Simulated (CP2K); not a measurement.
# A workflow on C3H8S (2-propanethiol)

Wanted: a structure relaxation (AM1), then a structure relaxation of C3H8S (2-propanethiol). 

Program for the calculation: CP2K 2026.2.

3 further runs of the same task are left out: 1 that didn't finish, 2 set aside as unsound or not needed.

**What was measured.**

From CRC Handbook of Chemistry and Physics, for the gas at 298.15 K: heat of formation -18.2 kcal/mol.

The runs below are set against these values where they give the same quantity.

## 1. Starting point

C3H8S has 12 atoms, charge 0, and is taken as a singlet. As SMILES, `CC(C)S`. The coordinates come from a PBE0-D4/def2-TZVP relaxation. This is one conformer, not always the lowest. The run starts from this shape.

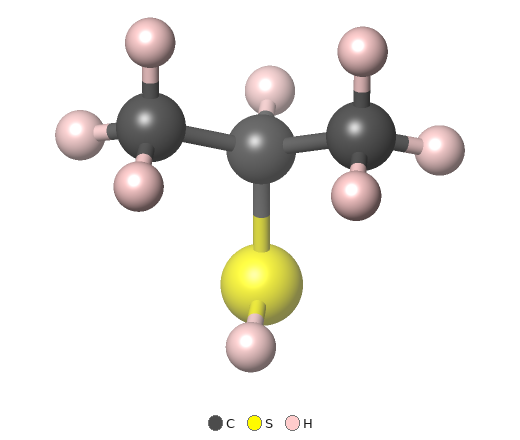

Viewed from a chosen angle; carbon dark grey, sulfur yellow, hydrogen pink.

## 2. A structure relaxation at AM1 (run 1)

mol.inp reads:

```
&GLOBAL
 PROJECT mol
 RUN_TYPE GEO_OPT
 PRINT_LEVEL LOW
&END GLOBAL
&FORCE_EVAL
 METHOD QS
 &DFT
  CHARGE 0
  MULTIPLICITY 1
  &QS
   METHOD AM1
   EPS_DEFAULT 1.0E-10
   &SE
    &COULOMB
     CUTOFF [angstrom] 50
     RC_RANGE [angstrom] 0
    &END COULOMB
    &EXCHANGE
     CUTOFF [angstrom] 50
     RC_RANGE [angstrom] 0
    &END EXCHANGE
   &END SE
  &END QS
  &POISSON
   PERIODIC NONE
   POISSON_SOLVER ANALYTIC
  &END POISSON
  &SCF
   SCF_GUESS ATOMIC
   EPS_SCF 1.0E-06
   MAX_SCF 100
   ADDED_MOS 2
   &DIAGONALIZATION
    ALGORITHM STANDARD
   &END DIAGONALIZATION
   &MIXING
    METHOD DIRECT_P_MIXING
    ALPHA 0.4
   &END MIXING
  &END SCF
  &PRINT
   &MOMENTS
    PERIODIC F
    REFERENCE COM
    MAX_MOMENT 1
   &END MOMENTS
   &MULLIKEN OFF
   &END MULLIKEN
   &HIRSHFELD OFF
   &END HIRSHFELD
  &END PRINT
 &END DFT
 &SUBSYS
  &CELL
   ABC [angstrom] 19.2 19.7 19.3
   PERIODIC NONE
  &END CELL
  &COORD
   C     -0.718200     0.903300    -0.645500
   C      0.229200    -0.261600    -0.424100
   C      0.999400    -0.139100     0.877800
   S     -0.623700    -1.866000    -0.560300
   H     -1.246200     0.810700    -1.595000
   H     -1.464100     0.948900     0.153100
   H     -0.167900     1.849300    -0.642300
   H      0.939900    -0.306500    -1.256300
   H      1.569200     0.795200     0.898300
   H      0.314200    -0.130300     1.730200
   H      1.691000    -0.971700     1.009800
   H     -1.445700    -1.687500     0.488200
  &END COORD
  &TOPOLOGY
   &CENTER_COORDINATES
   &END CENTER_COORDINATES
  &END TOPOLOGY
 &END SUBSYS
&END FORCE_EVAL
&MOTION
 &GEO_OPT
  OPTIMIZER BFGS
  MAX_ITER 100
  MAX_FORCE 4.5E-04
  RMS_FORCE 3.0E-04
 &END GEO_OPT
 &PRINT
  &TRAJECTORY
   &EACH
    GEO_OPT 1
   &END EACH
  &END TRAJECTORY
  &FORCES ON
   &EACH
    GEO_OPT 1
   &END EACH
  &END FORCES
  &RESTART OFF
  &END RESTART
  &RESTART_HISTORY OFF
  &END RESTART_HISTORY
 &END PRINT
&END MOTION
```

Command:

```
$ OMP_NUM_THREADS=1 cp2k.psmp -i mol.inp > mol.out 2>&1
```

Standard output:

```text
CP2K| version string:                                       CP2K version 2026.2
[...]
 GLOBAL| Method name                                                        CP2K
[...]
 GLOBAL| Run type                                                        GEO_OPT
[...]
                             - Atoms:                                         12
[...]
                             - Spherical basis functions:                     24
[...]
 Number of electrons:                                                         26
[...]
     1 P_Mix/Diag. 0.40E+00    0.0     0.74562385       -18.4964540890 -1.85E+01
[...]
  *** SCF run converged in    15 steps ***
[...]
 ENERGY| Total FORCE_EVAL ( QS ) energy [hartree]            -25.324580339622763
[...]
 OPT| Step number                                                              0
[...]
 OPT| Total energy [hartree]                                      -25.3245803396
[...]
 OPT| Step number                                                              5
[...]
 OPT| Total energy [hartree]                                      -25.3288503697
[...]
 OPT| Step number                                                              6
[...]
 OPT| Total energy [hartree]                                      -25.3288522180
[...]
 ***                    GEOMETRY OPTIMIZATION COMPLETED                      ***
[...]
     7 DIIS/Diag.  0.18E-06    0.0     0.00000046       -25.3288522180 -1.68E-08
  *** SCF run converged in     7 steps ***
  Core-core repulsion energy [eV]:                           1742.15933782665957
  Core Hamiltonian energy [eV]:                             -1054.64020715033985
  Two-electron integral energy [eV]:                        -2753.50450205192192
  Electronic energy [eV]:                                   -2431.39245817630081
  Total energy [eV]:                                         -689.23312034964124
  Atomic reference energy [eV]:                               688.53669189295795
  Heat of formation [kcal/mol]:                               -16.06002300927378
[...]
 SE_DIPOLE| Moment [Debye]         -0.11691372      -1.65487059      -1.00013484
 SE_DIPOLE| Derivative [a.u.]       0.00000000       0.00000000       0.00000000
 ENERGY| Total FORCE_EVAL ( QS ) energy [hartree]            -25.328852217987354
[...]
```

Run time: 1.1 s. Hardware: 1 thread of Intel Xeon 6975P-C (Granite Rapids), shared host; peak memory 0.19 GiB.

The path in brief:

| step | energy from the first frame kept (eV) | largest force (eV/Å) |
| --- | --- | --- |
| 1 | 0.0000 | 0.9440 |
| 2 | -0.0138 | 0.2689 |
| 3 | -0.0179 | 0.1376 |
| 4 | -0.0185 | 0.0666 |
| 5 | -0.0187 | 0.0236 |
| 6 | -0.0188 | 0.0184 |
| 7 | -0.0188 | 0.0184 |

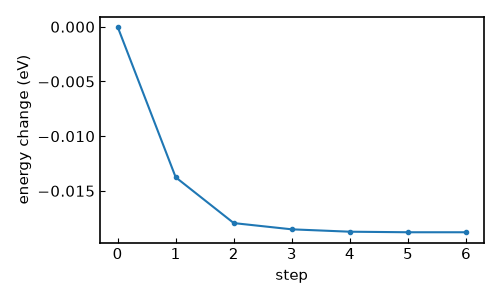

Energy along the run.

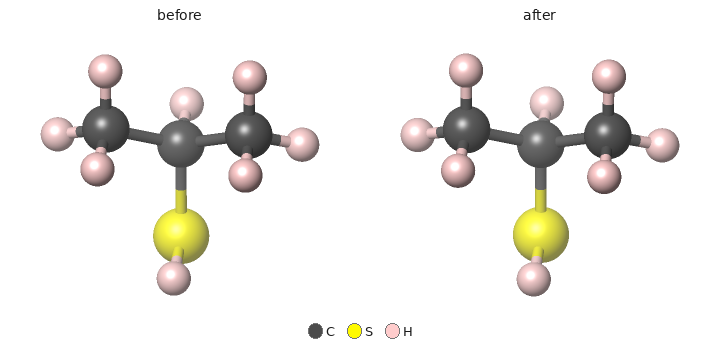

Before and after, at one scale.

After the run. Bond lengths: C1–C2 1.506 Å, C2–C3 1.506 Å, C2–S4 1.782 Å, C1–H5 1.117 Å, C1–H6 1.117 Å, C1–H7 1.118 Å, C2–H8 1.125 Å, C3–H9 1.118 Å, C3–H10 1.117 Å, C3–H11 1.117 Å, S4–H12 1.321 Å. Some angles: C1–C2–C3 111.6°, C1–C2–S4 111.6°, C3–C2–S4 111.6°, C1–C2–H8 109.5°, C3–C2–H8 109.5°, S4–C2–H8 102.7°, C2–C1–H5 110.5°, C2–C1–H6 110.8°, C2–C1–H7 110.3°, C2–C3–H9 110.3°.

## 3. A geometry optimisation at AM1 (run 2)

molecule.inp reads:

```
&GLOBAL
  PROJECT_NAME molecule
  RUN_TYPE GEO_OPT
  PRINT_LEVEL LOW
&END GLOBAL

&FORCE_EVAL
  METHOD Quickstep
  &DFT
    ! Quickstep
    &QS
      METHOD AM1
      EPS_DEFAULT 1.0E-10
      &SE
        &COULOMB
          CUTOFF [angstrom] 50
          RC_RANGE [angstrom] 0
        &END COULOMB
        &EXCHANGE
          CUTOFF [angstrom] 50
          RC_RANGE [angstrom] 0
        &END EXCHANGE
      &END SE
    &END QS
    &POISSON
      PERIODIC NONE
      POISSON_SOLVER ANALYTIC
    &END POISSON
    &SCF
      SCF_GUESS ATOMIC
      EPS_SCF 1.0E-06
      MAX_SCF 100
      ADDED_MOS 2
      &DIAGONALIZATION
        ALGORITHM STANDARD
      &END DIAGONALIZATION
      &MIXING
        METHOD DIRECT_P_MIXING
        ALPHA 0.4
      &END MIXING
    &END SCF
    &PRINT
      &MOMENTS
        PERIODIC F
        REFERENCE COM
        MAX_MOMENT 1
      &END MOMENTS
      &MULLIKEN OFF
      &END MULLIKEN
      &HIRSHFELD OFF
      &END HIRSHFELD
    &END PRINT
  &END DFT
  &SUBSYS
    ! vacuum box
    &CELL
      ABC 19.2 19.7 19.3
      PERIODIC NONE
    &END CELL
    &COORD
      C     -0.718200     0.903300    -0.645500
      C      0.229200    -0.261600    -0.424100
      C      0.999400    -0.139100     0.877800
      S     -0.623700    -1.866000    -0.560300
      H     -1.468755     0.960096     0.143392
      H     -0.168313     1.848648    -0.657706
      H     -1.229481     0.802411    -1.607877
      H      0.939900    -0.306500    -1.256300
      H      1.569200     0.795200     0.898300
      H      0.314200    -0.130300     1.730200
      H      1.691000    -0.971700     1.009800
      H     -1.445700    -1.687500     0.488200
    &END COORD
    &TOPOLOGY
      &CENTER_COORDINATES
      &END CENTER_COORDINATES
    &END TOPOLOGY
  &END SUBSYS
&END FORCE_EVAL

&MOTION
  &GEO_OPT
    OPTIMIZER BFGS
    MAX_ITER 100
    MAX_FORCE 4.5E-04
    RMS_FORCE 3.0E-04
  &END GEO_OPT
  ! extra output
  &PRINT
    &TRAJECTORY
      &EACH
        GEO_OPT 1
      &END EACH
    &END TRAJECTORY
    &FORCES ON
      &EACH
        GEO_OPT 1
      &END EACH
    &END FORCES
    &RESTART OFF
    &END RESTART
    &RESTART_HISTORY OFF
    &END RESTART_HISTORY
  &END PRINT
&END MOTION
```

Command:

```
$ OMP_NUM_THREADS=1 cp2k.psmp -i molecule.inp > molecule.out 2>&1
```

Standard output:

```text
CP2K| version string:                                       CP2K version 2026.2
[...]
 GLOBAL| Method name                                                        CP2K
[...]
 GLOBAL| Run type                                                        GEO_OPT
[...]
                             - Atoms:                                         12
[...]
                             - Spherical basis functions:                     24
[...]
 Number of electrons:                                                         26
[...]
     1 P_Mix/Diag. 0.40E+00    0.0     0.75125740       -18.4964534579 -1.85E+01
[...]
  *** SCF run converged in    15 steps ***
[...]
 ENERGY| Total FORCE_EVAL ( QS ) energy [hartree]            -25.324589116182381
[...]
 OPT| Step number                                                              0
[...]
 OPT| Total energy [hartree]                                      -25.3245891162
[...]
 OPT| Step number                                                             15
[...]
 OPT| Total energy [hartree]                                      -25.3288650999
[...]
 OPT| Step number                                                             16
[...]
 OPT| Total energy [hartree]                                      -25.3288655928
[...]
 ***                    GEOMETRY OPTIMIZATION COMPLETED                      ***
[...]
     7 DIIS/Diag.  0.13E-06    0.0     0.00000031       -25.3288655928 -5.59E-12
  *** SCF run converged in     7 steps ***
  Core-core repulsion energy [eV]:                           1741.79907386187870
  Core Hamiltonian energy [eV]:                             -1054.64551423792523
  Two-electron integral energy [eV]:                        -2752.77408784151066
  Electronic energy [eV]:                                   -2431.03255815868033
  Total energy [eV]:                                         -689.23348429680175
  Atomic reference energy [eV]:                               688.53669189295795
  Heat of formation [kcal/mol]:                               -16.06841583084241
[...]
 SE_DIPOLE| Moment [Debye]         -0.10363397      -1.65347879      -1.00832886
 SE_DIPOLE| Derivative [a.u.]       0.00000000       0.00000000       0.00000000
 ENERGY| Total FORCE_EVAL ( QS ) energy [hartree]            -25.328865592799986
[...]
```

Wall time 1.2 s (1 thread of Intel Xeon 6975P-C (Granite Rapids), shared host); peak memory 0.19 GiB.

Step by step:

| step | energy from the first frame kept (eV) | largest force (eV/Å) |
| --- | --- | --- |
| 1 | 0.0000 | 0.8677 |
| 2 | -0.0122 | 0.2645 |
| 3 | -0.0166 | 0.1357 |
| 4 | -0.0173 | 0.0701 |
| 5 | -0.0175 | 0.0231 |
| 6 | -0.0176 | 0.0264 |
| 7 | -0.0177 | 0.0245 |
| 8 | -0.0178 | 0.0117 |
| 9 | -0.0178 | 0.0094 |
| 10 | -0.0178 | 0.0091 |
| 11 | -0.0178 | 0.0102 |
| 12 | -0.0179 | 0.0171 |
| 13 | -0.0179 | 0.0199 |
| 14 | -0.0180 | 0.0171 |
| 15 | -0.0180 | 0.0112 |
| 16 | -0.0180 | 0.0052 |
| 17 | -0.0180 | 0.0052 |

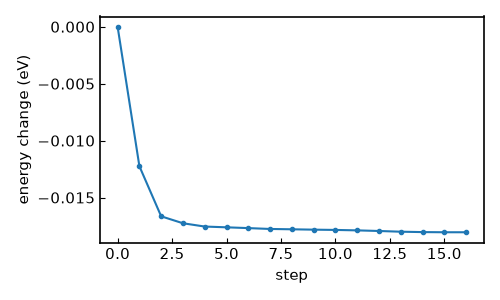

Energy along the run.

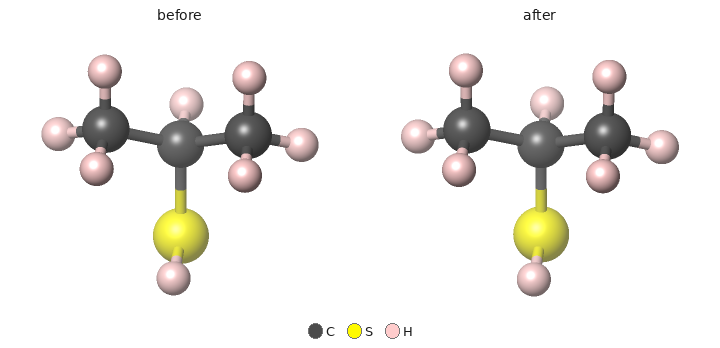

Before and after, at one scale.

After the run. Bond lengths: C1–C2 1.506 Å, C2–C3 1.506 Å, C2–S4 1.782 Å, C1–H5 1.117 Å, C1–H6 1.118 Å, C1–H7 1.117 Å, C2–H8 1.125 Å, C3–H9 1.118 Å, C3–H10 1.117 Å, C3–H11 1.117 Å, S4–H12 1.320 Å. Some angles: C1–C2–C3 111.5°, C1–C2–S4 111.8°, C3–C2–S4 111.8°, C1–C2–H8 109.4°, C3–C2–H8 109.4°, S4–C2–H8 102.5°, C2–C1–H5 110.9°, C2–C1–H6 110.1°, C2–C1–H7 110.6°, C2–C3–H9 110.1°.

## 4. Outcome

| quantity | value |
| --- | --- |
| run 1, AM1: total energy at the end | -25.32885 Eh |
| run 1, AM1: dipole moment | 1.94 D |
| run 1, AM1: heat of formation | -16.1 kcal/mol |
| run 2, AM1: total energy at the end | -25.32887 Eh |

What this shows: The optimisation (run 1, AM1) took 6 steps. The optimisation (run 2, AM1) took 16 steps. The measured heat of formation at 298 K is -18.2 kcal/mol (CRC Handbook of Chemistry and Physics); the method is off by +2.1 kcal/mol.
